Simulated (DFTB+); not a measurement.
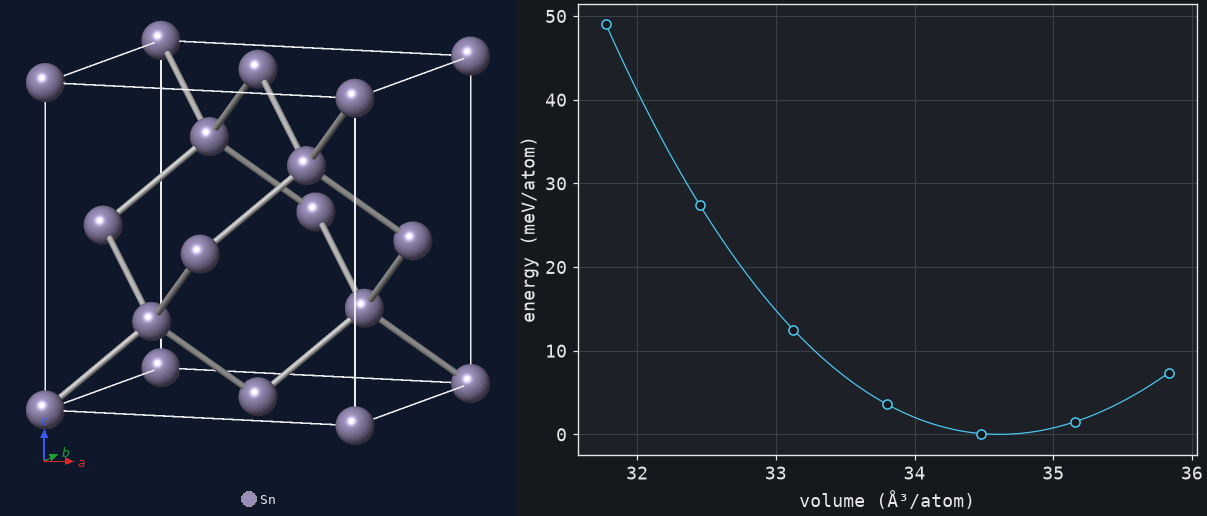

The figure shows the energy against volume for Sn, space group Fd-3m (No. 227). The conventional cell is drawn beside the plot.

Cell as given: a = 4.573 Å, b = 4.573 Å, c = 4.573 Å, α = 60.00°, β = 60.00°, γ = 60.00°; 2 atoms.

How it was computed, with DFTB+ 25.1: tight-binding or semiempirical theory, no spin polarisation; energies at scaled volumes of the given cell, shape and fractions fixed, counted from the fit's minimum, third-order Birch-Murnaghan fit. Level: GFN1-xTB.

- k mesh: 5×5×5
- occupations: Fermi–Dirac
- smearing width: 0.05 eV
- potentials: the method's own minimal valence basis

Question: How stiff is the solid, and where is its volume at rest?

Answer: A third-order Birch–Murnaghan fit gives V0 = 34.61 Å³/atom, B0 = 58.2 GPa and B′ = 4.2.

Caveats: coarse k mesh; older periodic electrostatics.

Cost: 8 timed runs behind this took 0.51 to 5.2 s of wall time each (median 0.82 s), on one thread of Intel Xeon Platinum 8259CL (Skylake/Cascade Lake). Launch command: `dftb+ > dftb.out`. The hosts were shared with other jobs.
